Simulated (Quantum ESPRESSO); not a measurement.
# Collinear magnetic orders of Fe3PO7 (Grattarolaite) with Quantum ESPRESSO

A self-consistent run ends on one state, which hangs on the start. Several orders of Fe3PO7 (Grattarolaite) are started in Quantum ESPRESSO and their energies compared.

Method: PBEsol with U = 4.5 eV on Fe d (ortho-atomic projectors); plane waves with GBRV 1.5 PBEsol potentials, no spin-orbit coupling, in Quantum ESPRESSO 7.5.

The experiments to compare with:

“Partial Antiferromagnetic Helical Order in Fe3PO4O3” (2019, arxiv:1910.08818) quotes from earlier work for Fe3PO4O3, rhombohedral, non-centrosymmetric (earlier work): moment (ordered moment per Fe3+) 4.3 μB [literature value derived from Mössbauer spectra, not from magnetic diffraction …].

## 1. Starting point

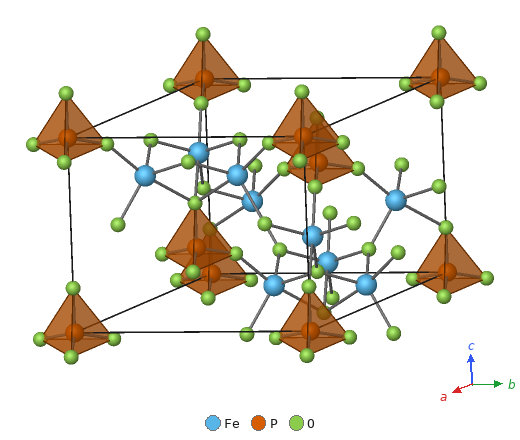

Start, viewed slightly off an axis; iron blue, phosphorus orange, oxygen green. This picture shows the conventional cell, with its axes. Some periodic images of atoms are drawn too.

The cell comes from the Crystallography Open Database.

## 2. Start 1: ferro +++

The signs are those of the starting moments on the seeded atoms, the atoms that are given a moment.

pw.in

```
&CONTROL
  calculation = 'scf'
  prefix = 'pwscf'
  outdir = './tmp'
  pseudo_dir = './pseudo'
  disk_io = 'nowf'
/
&SYSTEM
  ibrav = 0
  celldm(1) = 8
  nat = 11
  ntyp = 3
  ecutwfc = 40
  ecutrho = 280
  nbnd = 68
  occupations = 'smearing'
  smearing = 'fd'
  degauss = 0.00367493
  nspin = 2
  starting_magnetization(1) = 0.25
  starting_magnetization(2) = 0
  starting_magnetization(3) = 0
/
&ELECTRONS
  conv_thr = 2.2d-08
  electron_maxstep = 150
  mixing_beta = 0.3
/
ATOMIC_SPECIES
Fe     55.8450 fe_pbesol_v1.5.uspp.F.UPF
P      30.9738 p_pbesol_v1.5.uspp.F.UPF
O      15.9990 o_pbesol_v1.2.uspp.F.UPF
CELL_PARAMETERS alat
   0.9455717096096    0.5459260810892    0.5403829330623
  -0.9455717096096    0.5459260810892    0.5403829330623
   0.0000000000000   -1.0918521621548    0.5403829330623
ATOMIC_POSITIONS crystal
Fe      0.5395000000    0.1485000000    0.5395000000
Fe      0.5395000000    0.5395000000    0.1485000000
Fe      0.1485000000    0.5395000000    0.5395000000
P       0.0000000000    0.0000000000    0.0000000000
O       0.2289000000    0.2289000000    0.2289000000
O       0.3895000000    0.7668000000    0.3895000000
O       0.3895000000    0.3895000000    0.7668000000
O       0.7668000000    0.3895000000    0.3895000000
O       0.8330000000    0.1440000000    0.8330000000
O       0.8330000000    0.8330000000    0.1440000000
O       0.1440000000    0.8330000000    0.8330000000
K_POINTS automatic
4 4 4 0 0 0
HUBBARD {ortho-atomic}
U Fe-3d 4.5000
```

Started as:

```sh
OMP_NUM_THREADS=1 mpirun -n 4 pw.x -nk 4 -in pw.in > pw.out
```

Output:

```text
Program PWSCF v.7.5 starts

     Message from routine setup:
     using ibrav=0 with symmetry is DISCOURAGED, use correct ibrav instead

     K-points division:     npool     =       4
     Subspace diagonalization in iterative solution of the eigenvalue problem:

     G-vector sticks info
     --------------------
     sticks:   dense  smooth     PW     G-vecs:    dense   smooth      PW
     Sum        2057    1183    361                67667    29297    5067

     Using Slab Decomposition

     bravais-lattice index     =            0
     lattice parameter (alat)  =       8.0000  a.u.
     unit-cell volume          =     856.9414 (a.u.)^3
     number of atoms/cell      =           11
     number of atomic types    =            3
     number of electrons       =        95.00
     number of Kohn-Sham states=           68
     kinetic-energy cutoff     =      40.0000  Ry
     charge density cutoff     =     280.0000  Ry
     scf convergence threshold =      2.2E-08
     mixing beta               =       0.3000
     number of iterations used =            8  plain     mixing
     Exchange-correlation= SLA  PW   PSX  PSC
                           (   1   4  10   8   0   0   0)
     Hubbard projectors: ortho-atomic
     Hubbard parameters of DFT+U (Dudarev formulation) in eV:
     U(Fe-3d) =  4.5000

     Internal variables: lda_plus_u =T, lda_plus_u_kind = 0

     Internal variables: orbital_resolved =F, hub_pot_fix =F, apply_U = F

     celldm(1)=   8.000000  celldm(2)=   0.000000  celldm(3)=   0.000000
     celldm(4)=   0.000000  celldm(5)=   0.000000  celldm(6)=   0.000000

     crystal axes: (cart. coord. in units of alat)
               a(1) = (   0.945572   0.545926   0.540383 )
               a(2) = (  -0.945572   0.545926   0.540383 )
               a(3) = (   0.000000  -1.091852   0.540383 )

     reciprocal axes: (cart. coord. in units 2 pi/alat)
               b(1) = (  0.528781  0.305292  0.616847 )
               b(2) = ( -0.528781  0.305292  0.616847 )
               b(3) = ( -0.000000 -0.610583  0.616847 )

     PseudoPot. # 1 for Fe read from file:
     fe_pbesol_v1.5.uspp.F.UPF
     Pseudo is Ultrasoft + core correction, Zval = 16.0
     Generated by new atomic code, or converted to UPF format
     Using radial grid of  861 points,  6 beta functions with:
                l(1) =   0
                l(2) =   0
                l(3) =   1
                l(4) =   1
                l(5) =   2
                l(6) =   2
     Q(r) pseudized with  8 coefficients,  rinner =    1.000   1.000   1.000
                                                       1.000   1.000

     PseudoPot. # 2 for P  read from file:
     p_pbesol_v1.5.uspp.F.UPF
     Pseudo is Ultrasoft + core correction, Zval =  5.0
     Generated by new atomic code, or converted to UPF format
     Using radial grid of  903 points,  6 beta functions with:
                l(1) =   0
                l(2) =   0
                l(3) =   1
                l(4) =   1
                l(5) =   2
                l(6) =   2
     Q(r) pseudized with  8 coefficients,  rinner =    1.300   1.300   1.300
                                                       1.300   1.300

     PseudoPot. # 3 for O  read from file:
     o_pbesol_v1.2.uspp.F.UPF
     Pseudo is Ultrasoft + core correction, Zval =  6.0
     Generated by new atomic code, or converted to UPF format
     Using radial grid of  737 points,  5 beta functions with:
                l(1) =   0
                l(2) =   0
                l(3) =   1
                l(4) =   1
                l(5) =   2
     Q(r) pseudized with  8 coefficients,  rinner =    0.900   0.900   0.900
                                                       0.900   0.900

     atomic species   valence    mass     pseudopotential
     Fe               16.00    55.84500     Fe( 1.00)
     P                 5.00    30.97380     P ( 1.00)
     O                 6.00    15.99900     O ( 1.00)

     Starting magnetic structure
     atomic species   magnetization
     Fe              0.250
     P               0.000
     O               0.000

      6 Sym. Ops. (no inversion) found

   Cartesian axes

     site n.     atom                  positions (alat units)
         1        Fe     tau(   1) = (   0.3697185  -0.2134571   0.6633201  )
         2        Fe     tau(   2) = (   0.0000000   0.4269142   0.6633201  )
         3        Fe     tau(   3) = (  -0.3697185  -0.2134571   0.6633201  )
         4        P      tau(   4) = (   0.0000000   0.0000000   0.0000000  )
         5        O      tau(   5) = (  -0.0000000   0.0000000   0.3710810  )
         6        O      tau(   6) = (  -0.3567642   0.2059779   0.8353239  )
         7        O      tau(   7) = (  -0.0000000  -0.4119558   0.8353239  )
         8        O      tau(   8) = (   0.3567642   0.2059779   0.8353239  )
         9        O      tau(   9) = (   0.6514989  -0.3761431   0.9780931  )
        10        O      tau(  10) = (   0.0000000   0.7522861   0.9780931  )
        11        O      tau(  11) = (  -0.6514989  -0.3761431   0.9780931  )

     number of k points=    13  Fermi-Dirac smearing, width (Ry)=  0.0037
                       cart. coord. in units 2pi/alat
        k(    1) = (   0.0000000   0.0000000   0.0000000), wk =   0.0156250
        k(    2) = (  -0.0000000  -0.1526458   0.1542116), wk =   0.0937500
        k(    3) = (   0.0000000   0.3052916  -0.3084233), wk =   0.0468750
        k(    4) = (  -0.1321952  -0.0763229   0.3084233), wk =   0.0937500
        k(    5) = (  -0.1321952   0.3816145  -0.1542116), wk =   0.1875000
        [... 8 further k-points ...]

     Dense  grid:    67667 G-vectors     FFT dimensions: (  54,  54,  54)

     Smooth grid:    29297 G-vectors     FFT dimensions: (  40,  40,  40)

     Check: negative core charge=   -0.000028
     Generating pointlists ...
     new r_m :   0.1843 (alat units)  1.4747 (a.u.) for type    1
     new r_m :   0.1463 (alat units)  1.1707 (a.u.) for type    2
     new r_m :   0.1463 (alat units)  1.1707 (a.u.) for type    3

     Initial potential from superposition of free atoms

     starting charge      91.9998, renormalised to      95.0000

     STARTING HUBBARD OCCUPATIONS:

     =================== HUBBARD OCCUPATIONS ===================
     ------------------------ ATOM    1 ------------------------
     Tr[ns(  1)] (up, down, total) =   5.00000  0.00000  5.00000
     Atomic magnetic moment for atom   1 =   5.00000
     [... lines left out ...]
     ------------------------ ATOM    2 ------------------------
     Tr[ns(  2)] (up, down, total) =   5.00000  0.00000  5.00000
     Atomic magnetic moment for atom   2 =   5.00000
     [... lines left out ...]
     ------------------------ ATOM    3 ------------------------
     Tr[ns(  3)] (up, down, total) =   5.00000  0.00000  5.00000
     Atomic magnetic moment for atom   3 =   5.00000
     [... lines left out ...]
     Number of occupied Hubbard levels =   15.0000

     Atomic wfc used for Hubbard projectors are orthogonalized

     Starting wfcs are   71 randomized atomic wfcs

     Self-consistent Calculation

     iteration #  1     ecut=    40.00 Ry     beta= 0.30
     Davidson diagonalization with overlap
     ethr =  1.00E-02,  avg # of iterations =  4.7

     =================== HUBBARD OCCUPATIONS ===================
     ------------------------ ATOM    1 ------------------------
     Tr[ns(  1)] (up, down, total) =   4.93945  0.28846  5.22792
     Atomic magnetic moment for atom   1 =   4.65099
     [... lines left out ...]
     ------------------------ ATOM    2 ------------------------
     Tr[ns(  2)] (up, down, total) =   4.93945  0.28846  5.22792
     Atomic magnetic moment for atom   2 =   4.65099
     [... lines left out ...]
     ------------------------ ATOM    3 ------------------------
     Tr[ns(  3)] (up, down, total) =   4.93945  0.28846  5.22792
     Atomic magnetic moment for atom   3 =   4.65099
     [... lines left out ...]
     Number of occupied Hubbard levels =   15.6838

     total energy              =    -990.97970566 Ry
     estimated scf accuracy    <       2.64330118 Ry

     total magnetization       =    15.00 Bohr mag/cell
     absolute magnetization    =    15.00 Bohr mag/cell

     iteration #  2     ecut=    40.00 Ry     beta= 0.30
     Davidson diagonalization with overlap
     ethr =  2.78E-03,  avg # of iterations =  1.9

     total energy              =    -991.46406740 Ry
     estimated scf accuracy    <       0.21929380 Ry

     total magnetization       =    15.00 Bohr mag/cell
     absolute magnetization    =    15.00 Bohr mag/cell

     iteration #  3     ecut=    40.00 Ry     beta= 0.30
     Davidson diagonalization with overlap
     ethr =  2.31E-04,  avg # of iterations =  2.6

     total energy              =    -991.50060017 Ry
     estimated scf accuracy    <       0.07453170 Ry

     total magnetization       =    15.00 Bohr mag/cell
     absolute magnetization    =    15.00 Bohr mag/cell

     [... further iterations left out ...]

     iteration #  9     ecut=    40.00 Ry     beta= 0.30
     Davidson diagonalization with overlap
     ethr =  7.58E-09,  avg # of iterations =  2.0

     total energy              =    -991.51281693 Ry
     estimated scf accuracy    <       0.00000334 Ry

     total magnetization       =    15.00 Bohr mag/cell
     absolute magnetization    =    15.01 Bohr mag/cell

     iteration # 10     ecut=    40.00 Ry     beta= 0.30
     Davidson diagonalization with overlap
     ethr =  3.52E-09,  avg # of iterations =  2.0

     total energy              =    -991.51281812 Ry
     estimated scf accuracy    <       0.00000431 Ry

     total magnetization       =    15.00 Bohr mag/cell
     absolute magnetization    =    15.01 Bohr mag/cell

     iteration # 11     ecut=    40.00 Ry     beta= 0.30
     Davidson diagonalization with overlap
     ethr =  3.52E-09,  avg # of iterations =  1.5

     total energy              =    -991.51281889 Ry
     estimated scf accuracy    <       0.00000003 Ry

     total magnetization       =    15.00 Bohr mag/cell
     absolute magnetization    =    15.01 Bohr mag/cell

     iteration # 12     ecut=    40.00 Ry     beta= 0.30
     Davidson diagonalization with overlap
     ethr =  2.77E-11,  avg # of iterations =  2.0

     Magnetic moment per site  (integrated on atomic sphere of radius R)
     atom   1 (R=0.184)  charge= 12.7092  magn=  3.8975
     atom   2 (R=0.184)  charge= 12.7092  magn=  3.8975
     atom   3 (R=0.184)  charge= 12.7092  magn=  3.8975
     atom   4 (R=0.146)  charge=  0.8116  magn=  0.0142
     atom   5 (R=0.146)  charge=  4.1356  magn=  0.1435
     atom   6 (R=0.146)  charge=  4.0697  magn=  0.3003
     atom   7 (R=0.146)  charge=  4.0697  magn=  0.3003
     atom   8 (R=0.146)  charge=  4.0697  magn=  0.3003
     atom   9 (R=0.146)  charge=  4.1596  magn=  0.1026
     atom  10 (R=0.146)  charge=  4.1596  magn=  0.1026
     atom  11 (R=0.146)  charge=  4.1596  magn=  0.1026

     End of self-consistent calculation

     =================== HUBBARD OCCUPATIONS ===================
     ------------------------ ATOM    1 ------------------------
     Tr[ns(  1)] (up, down, total) =   4.97548  0.69199  5.66747
     Atomic magnetic moment for atom   1 =   4.28349
     [... lines left out ...]
     ------------------------ ATOM    2 ------------------------
     Tr[ns(  2)] (up, down, total) =   4.97548  0.69199  5.66747
     Atomic magnetic moment for atom   2 =   4.28349
     [... lines left out ...]
     ------------------------ ATOM    3 ------------------------
     Tr[ns(  3)] (up, down, total) =   4.97548  0.69199  5.66747
     Atomic magnetic moment for atom   3 =   4.28349
     [... lines left out ...]
     Number of occupied Hubbard levels =   17.0024

     [... lines left out ...]
     the Fermi energy is     7.8968 ev

!    total energy              =    -991.51281901 Ry
     estimated scf accuracy    <          6.5E-09 Ry
     smearing contrib. (-TS)   =      -0.00000000 Ry
     internal energy E=F+TS    =    -991.51281901 Ry

     The total energy is F=E-TS. E is the sum of the following terms:
     one-electron contribution =    -650.42185480 Ry
     hartree contribution      =     364.19586150 Ry
     xc contribution           =    -143.66849783 Ry
     ewald contribution        =    -561.91891455 Ry
     Hubbard energy            =       0.30058667 Ry

     total magnetization       =    15.00 Bohr mag/cell
     absolute magnetization    =    15.01 Bohr mag/cell

     convergence has been achieved in  12 iterations

=------------------------------------------------------------------------------=
   JOB DONE.
=------------------------------------------------------------------------------=
```

Wall time 36 s (4 MPI ranks of Intel Xeon Platinum 8488C (Sapphire Rapids), shared host); peak memory 0.84 GiB.

Spin moment in the atom's sphere by atom:

```tsv
atom	spin moment in the atom's sphere (μB)
Fe1	3.90
Fe2	3.90
Fe3	3.90
P4	0.01
O5	0.14
O6	0.30
O7	0.30
O8	0.30
O9	0.10
O10	0.10
O11	0.10
```

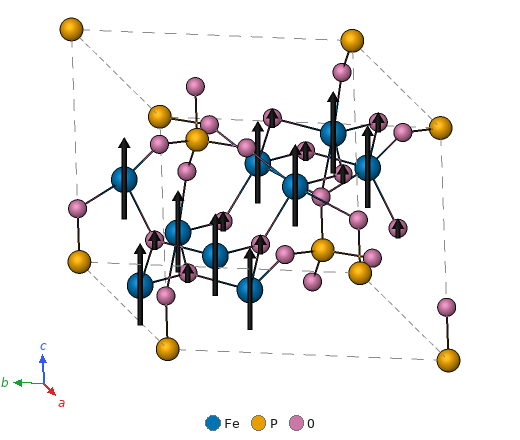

Spin moment in the atom's sphere as arrows, the longest 3.90 μB. Up and down stand for the sign. Arrows give size and sign along the axis of quantisation, drawn up and down the page. Each arrow also spans its atom, so small moments look longer than they are. Bonds to atoms that aren't drawn are left out. Some periodic images of atoms are drawn too.

Numbers from this step:

```
smearing term TS       : 1.11e-9 eV
magnetization          : 15 μB
absolute magnetization : 15.01 μB
final state            : ferromagnetic
```

(Part 1 of 2 ends here.)

[Logs and program files are shortened in this print: banners, set-up blocks, solver, clock and traceback lines can be left out without a mark of their own.]

[Logs are printed without paths, hosts, clocks, repeated set-up lines and the standing remarks that a program may print on its own settings, such as how far it seeks lower states.]

[Hosts, paths, dates, database ids (printed as entryN), source tags and the programs' standing remarks are cut or masked in the printed files.]

[Where a cell is said to come from a database of computed structures, the database is the Materials Project.]
